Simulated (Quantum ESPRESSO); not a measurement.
# HoN (Fm-3m): the N K absorption edge, part 3 of 3

Aim: the near-edge shape at the N K edge of HoN (Fm-3m), and what the core hole does to it.

Quantum ESPRESSO 7.5; X-ray absorption near-edge structure, plane-wave PAW PBEsol, one-electron final states by a Lanczos continued fraction.

So far. Step 8 (Spectrum with XCH, N atom 2): Main maxima below 24 eV (height): 4.6 eV (2.31), 9.0 eV (2.30), 15.1 eV (0.68), 19.2 eV (0.77), 21.5 eV (1.40) and 23.8 eV (2.22).  Step 8 (Spectrum with XCH, N atom 2): The total-energy difference is 401.16 eV. One term is added: -7.82 eV, since the hole is spin-paired here and a spin-polarised one costs that much less in the free atom (computed apart). The photon energy is then 393.34 eV.

## 9. Another broadening

The final state's lifetime shortens with energy, so measured features broaden above the edge; the saved Lanczos coefficients are redrawn with a width that grows.

xspectra_plot.in reads:

```
&input_xspectra
   calculation='xanes_dipole', edge='K'
   prefix='x', outdir='tmp', xiabs=2, xe0=13.558
   xonly_plot=.true., x_save_file='xanes.sav'
   xniter=3000, xcheck_conv=20, xerror=0.005
   xcoordcrys=.false., xepsilon(1)=1, xepsilon(2)=0, xepsilon(3)=0
/
&plot
   xnepoint=413, xemin=-10, xemax=45, terminator=.true., cut_occ_states=.true.
   gamma_mode='variable', gamma_energy(1)=4, gamma_energy(2)=25, gamma_value(1)=0.3, gamma_value(2)=2.5
/
&pseudos
   filecore='../N.wfc'
/
&cut_occ
   cut_desmooth=0.1, cut_stepl=0.05, cut_stepu=0.05, cut_ierror=1e-5
/
5 6 6 0 0 0
```

Run with:

```console
$ OMP_NUM_THREADS=1 xspectra.x -in xspectra_plot.in > xspectra_plot.out
```

The log of the run:

```text
     [... banner and references ...]
Reading input_file
     -------------------------------------------------------------------------

     calculation: xanes_dipole

     xonly_plot: TRUE
        => only the spectrum plot

     main plot parameters:
        cut_occ_states: TRUE
        gamma_mode:  variable
        -> first, constant up to point ( 4.00, 0.30) [eV]
        -> then, linear up to point (25.00, 2.50) [eV]
        -> finally, constant up to xemax
        xemin [eV]: -10.00
        xemax [eV]:  45.00
        xnepoint:  413
[...]
xemin [eV]: -10.00
        xemax [eV]:  45.00
        xnepoint:  413
        energy-dependent broadening parameter:
         -> first, constant up to point ( 4.00, 0.30) [eV]
         -> then, linear up to point (25.00, 2.50) [eV]
         -> finally, constant up to xemax
        Core level energy [eV]:  -409.9
         (from electron binding energy of neutral atoms in X-ray data booklet)

     Cross-section successfully written in xanes.dat

     -------------------------------------------------------------------------
                                END JOB XSpectra
     -------------------------------------------------------------------------
[key lines of the parts left out:]
Fermi level [eV]:  13.8947
```

The job ended after 4.5 s (1 MPI rank of Intel Xeon 6975P-C (Granite Rapids), shared host; peak memory 0.05 GiB).

With a Lorentzian half width 0.3 eV up to 4 eV, rising linearly to 2.5 eV at 25 eV, the maxima are 4.6 eV (2.31), 8.8 eV (1.79) and 23.1 eV (1.04).

## 10. Supercell without a hole, the energy reference

The cell and mesh change for the next run, so it gets a reference energy of its own.

scf.in reads:

```
&control
   calculation='scf', prefix='x', pseudo_dir='../pp', outdir='tmp', tprnfor=.true.
/
&system
   ibrav=0, nat=6, ntyp=2, nbnd=29
   ecutwfc=46, ecutrho=410
   occupations='smearing', smearing='mv', degauss=0.015
/
&electrons
   conv_thr=6.0e-08, electron_maxstep=120
   mixing_beta=0.5
/
ATOMIC_SPECIES
Ho 1.0 Ho.pbesol-spdn-kjpaw.UPF
N 1.0 N.pbesol-n-kjpaw.UPF
CELL_PARAMETERS angstrom
  0.00000000 2.43500000 -2.43500000
  0.00000000 2.43500000 2.43500000
  7.30500000 -2.43500000 0.00000000
ATOMIC_POSITIONS crystal
Ho   0.00000000 0.00000000 0.00000000
Ho   0.66666667 0.66666667 0.33333333
Ho   0.33333333 0.33333333 0.66666667
N    0.16666667 0.16666667 0.33333333
N    0.83333333 0.83333333 0.66666667
N    0.50000000 0.50000000 0.00000000
K_POINTS automatic
8 8 8 0 0 0
```

Run with:

```console
$ OMP_NUM_THREADS=1 mpirun --oversubscribe --bind-to none -np 4 pw.x -nk 4 -in scf.in > scf.out
```

The log of the run:

```text
     [... banner and references ...]
[banner, memory and clock lines left out]
Found identity + ( -0.3333 -0.3333  0.3333) symmetry
     This is a supercell, fractional translations are disabled
     using ibrav=0 with symmetry is DISCOURAGED, use correct ibrav instead

     G-vector sticks info

     bravais-lattice index     =            0
     lattice parameter (alat)  =       6.5075  a.u.
     unit-cell volume          =     584.5811 (a.u.)^3
[...]
atom    3 type  1   force =    -0.00000025    0.00000000    0.00000000
     atom    4 type  2   force =    -0.00000013    0.00000000    0.00000000
     atom    5 type  2   force =     0.00000013   -0.00000000    0.00000000
     atom    6 type  2   force =     0.00000000    0.00000000    0.00000000

     Total force =     0.000000     Total SCF correction =     0.000007
     SCF correction compared to forces is large: reduce conv_thr to get better values

     XML data file, charge density, pseudopotentials, collected wavefunctions
[key lines of the parts left out:]
!    total energy              =   -1868.07526802 Ry
the Fermi energy is    12.1967 ev
convergence has been achieved in  14 iterations
```

Elapsed: 23 s, on 4 MPI ranks; peak memory 0.18 GiB.

## 11. Supercell with XCH, N atom 2

A smaller cell brings the holes closer; here they are 3.4 Å apart.

Changed against the first core-hole run: supercell atoms from 12 to 6.

Changes to scf.in since step 10:

```diff
@@ -4,3 +4,3 @@
 &system
-   ibrav=0, nat=6, ntyp=2, nbnd=29
+   ibrav=0, nat=6, ntyp=3, nbnd=30
    ecutwfc=46, ecutrho=410
@@ -14,2 +14,3 @@
 Ho 1.0 Ho.pbesol-spdn-kjpaw.UPF
+N0 1.0 N.pbesol-n-kjpaw-1sch.UPF
 N 1.0 N.pbesol-n-kjpaw.UPF
@@ -23,3 +24,3 @@
 Ho   0.33333333 0.33333333 0.66666667
-N    0.16666667 0.16666667 0.33333333
+N0   0.16666667 0.16666667 0.33333333
 N    0.83333333 0.83333333 0.66666667
```

The log of the run:

```text
     [... banner and references ...]
[banner, memory and clock lines left out]
using ibrav=0 with symmetry is DISCOURAGED, use correct ibrav instead

     G-vector sticks info

     bravais-lattice index     =            0
     lattice parameter (alat)  =       6.5075  a.u.
     unit-cell volume          =     584.5811 (a.u.)^3
     number of atoms/cell      =            6
     number of atomic types    =            3
[...]
atom    2 type  1   force =    -0.00000000    0.00000000    0.00000000
     atom    3 type  1   force =     0.02751012    0.00000000    0.00000000
     atom    4 type  2   force =     0.00000000    0.00000000    0.00000000
     atom    5 type  3   force =    -0.01849032    0.00000000    0.00000000
     atom    6 type  3   force =     0.01849032    0.00000000    0.00000000

     Total force =     0.046876     Total SCF correction =     0.000135

     XML data file, charge density, pseudopotentials, collected wavefunctions
[key lines of the parts left out:]
!    total energy              =   -1875.13120646 Ry
the Fermi energy is    14.0464 ev
convergence has been achieved in  14 iterations
```

It took 25 s on 4 MPI ranks; peak memory 0.18 GiB; 99 s of CPU time.

## 12. Spectrum with XCH, N atom 2

Changed against the first core-hole run: supercell atoms from 12 to 6.

xspectra.in reads:

```
&input_xspectra
   calculation='xanes_dipole', edge='K'
   prefix='x', outdir='tmp', xiabs=2, xe0=14.0464
   xonly_plot=.false., x_save_file='xanes.sav'
   xniter=3000, xcheck_conv=20, xerror=0.005
   xcoordcrys=.false., xepsilon(1)=1, xepsilon(2)=0, xepsilon(3)=0
/
&plot
   xnepoint=413, xemin=-10, xemax=45, terminator=.true., cut_occ_states=.true.
   xgamma=0.4
/
&pseudos
   filecore='../N.wfc'
/
&cut_occ
   cut_desmooth=0.1, cut_stepl=0.05, cut_stepu=0.05, cut_ierror=1e-5
/
9 9 9 0 0 0
```

Run with:

```console
$ OMP_NUM_THREADS=1 mpirun --oversubscribe --bind-to none -np 4 xspectra.x -nk 4 -in xspectra.in > xspectra.out
```

The log of the run:

```text
     [... banner and references ...]
Reading input_file

     calculation: xanes_dipole

     xepsilon  [cartesian coordinates]:   1.000000   0.000000   0.000000

     xonly_plot: FALSE
        => complete calculation: Lanczos + spectrum plot

     filecore (core-wavefunction file): ../N.wfc

     main plot parameters:
        cut_occ_states: TRUE
        gamma_mode:  constant
        -> using xgamma [eV]:  0.40
        xemin [eV]: -10.00
        xemax [eV]:  45.00
        xnepoint:  413
        xe0 [eV]:  14.046400 (energy zero read in input file)

[...]
Results of STEP 1 successfully written in x_save_file
     x_save_file name:
     ->  xanes.sav
     x_save_file version:  2

     ... End STEP 1 ...

     ... Begin STEP 2 ...

     The spectrum is calculated using the following parameters:
        xe0 [eV]:   14.0464
        the occupied states are elimintate from the spectrum
        xemin [eV]: -10.00
        xemax [eV]:  45.00
        xnepoint:  413
        constant broadening parameter [eV]:    0.400
        Core level energy [eV]:  -409.9
         (from electron binding energy of neutral atoms in X-ray data booklet)

     Cross-section successfully written in xanes.dat

     ... End STEP 2 ...

                                END JOB XSpectra
```

It took 2.8 min on 4 MPI ranks; peak memory 0.14 GiB; 11 min of CPU time.

These settings depart from the first run's and aren't meant as converged.

The scaled spectrum changes by 32 % r.m.s. A shift of -1.0 eV leaves 20 %. Another feature, at 7.1 eV (2.01), becomes the highest below 16 eV; the one at 4.6 eV (2.31) is now at 5.0 eV (1.71).

| E (eV) | first run | this run |
| --- | --- | --- |
| -2.0 | 0.06 | 0.07 |
| -0.5 | 0.14 | 0.20 |
| 1.0 | 0.63 | 0.95 |
| 2.5 | 1.28 | 1.93 |
| 4.0 | 2.06 | 1.64 |
| 5.5 | 1.47 | 1.54 |
| 7.0 | 1.24 | 1.95 |
| 8.5 | 2.10 | 1.47 |
| 10.0 | 1.29 | 1.07 |
| 11.5 | 0.77 | 0.51 |
| 13.0 | 0.46 | 0.53 |
| 14.5 | 0.57 | 0.68 |
| 16.0 | 0.29 | 0.20 |
| 17.5 | 0.20 | 0.35 |
| 19.0 | 0.70 | 0.73 |
| 20.5 | 0.60 | 1.22 |
| 22.0 | 1.28 | 1.60 |
| 23.5 | 2.05 | 1.40 |
| 25.0 | 0.76 | 0.52 |
| 26.5 | 0.48 | 0.48 |
| 28.0 | 0.46 | 0.47 |
| 29.5 | 0.46 | 0.37 |
| 31.0 | 0.32 | 0.33 |

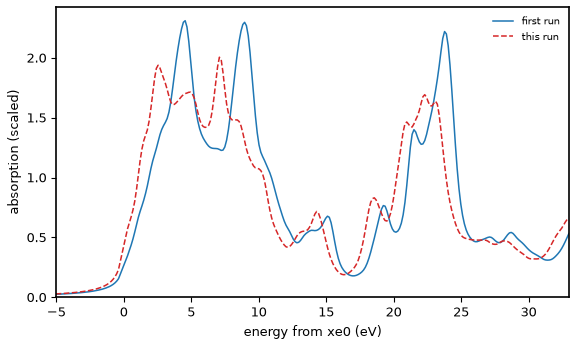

This run beside the first core-hole run.

## 13. With and without the hole

Both curves are counted from their own zero, so only the shift of weight within the empty states shows.

```csv
E (eV),no hole,XCH
-2.0,0.03,0.06
-1.0,0.05,0.09
0.0,0.10,0.27
1.0,0.23,0.63
2.0,0.43,1.07
3.0,0.62,1.44
4.0,0.87,2.06
5.0,1.16,1.92
6.0,1.62,1.31
7.0,1.68,1.24
8.0,1.32,1.63
9.0,1.15,2.29
10.0,1.62,1.29
11.0,2.64,0.98
12.0,1.77,0.61
13.0,1.37,0.46
14.0,0.68,0.56
15.0,0.67,0.66
16.0,0.68,0.29
17.0,0.69,0.18
18.0,0.23,0.27
19.0,0.19,0.70
20.0,0.38,0.55
21.0,0.61,0.97
22.0,0.45,1.28
23.0,1.02,1.66
24.0,1.02,2.13
25.0,1.49,0.76
26.0,2.58,0.47
27.0,0.86,0.50
28.0,0.68,0.46
29.0,0.58,0.51
30.0,0.59,0.40
31.0,0.59,0.32
32.0,0.40,0.34
```

With each curve scaled to its own mean, the area from −2 to 6 eV with the hole is 8.2 against 4.3, and the centre of weight from −1 to 20 eV moves by -1.6 eV: the hole pulls the absorber's empty states down.

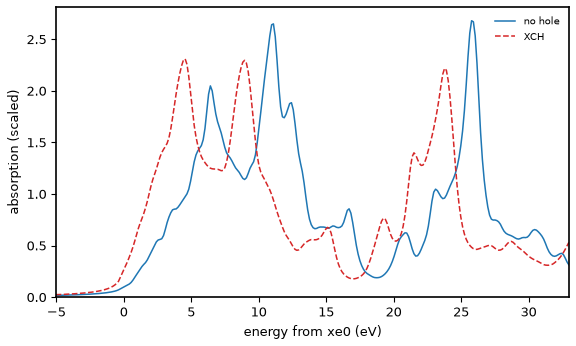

The N K edge with and without the core hole, each from its own zero; the highest intensity below 16 eV lies at 4.6 eV with the hole.

## 14. Results

| Quantity | Value |
| --- | --- |
| absorber and edge | N K, atom 2 of the ground-state input (counted from 1) |
| surroundings | 6 Ho at 2.43 Å (octahedral, site symmetry m-3m) |
| highest intensity below 16 eV | 4.6 eV above the zero, height 2.31 |
| photon energy of the zero, with the added terms | 393.3 eV (raw 401.2 eV; PBEsol puts this hole about 2 eV below PBE, itself good to a few eV) |

What this shows: The N K edge of atom 2, with 6 Ho at 2.43 Å (octahedral, site symmetry m-3m), has its highest intensity of the first 16 eV at 4.6 eV above the zero, near 398 eV in photon energy (PBEsol puts this hole about 2 eV below PBE, itself good to a few eV), 2.3 times the mean level of the first 20 eV (Lorentzian half width 0.4 eV). With each curve scaled to its own mean, the area from −2 to 6 eV with the hole is 8.2 against 4.3, and the centre of weight from −1 to 20 eV moves by -1.6 eV: the hole pulls the absorber's empty states down. A cell with holes 3.4 Å apart changes the curve by 32 % r.m.s. (20 % after the best shift). 2 further runs of this session are left out of this account as redundant. The run has no spin polarisation, although Ho can carry a moment. Lanthanide 4f electrons are frozen in the core. The holes are only 6.0 Å apart, so the shape is probably not converged with cell size; no larger cell was run here. Lifetime broadening is put in by hand, and intensities beyond about 20 eV depend on it and on the partial waves. The structure is a published determination, not relaxed.

[Banner, clock and machine lines of the logs are left out without a mark of their own.]

[Logs are printed without paths, hosts, clocks, repeated set-up lines and the standing remarks that a program may print on its own settings, such as how far it seeks lower states.]

[Hosts, paths, dates, database ids (printed as entryN), source tags and the programs' standing remarks are cut or masked in the printed files.]

[Lists of maxima count a maximum above −3 eV only where it reaches 4 % of the highest in the window and stands out from its surroundings by 2 % of it (1.5 % where it reaches 55 %); shoulders and weaker maxima are passed over, and of the rest the first, up to two pre-edge ones and the few strongest are named.]
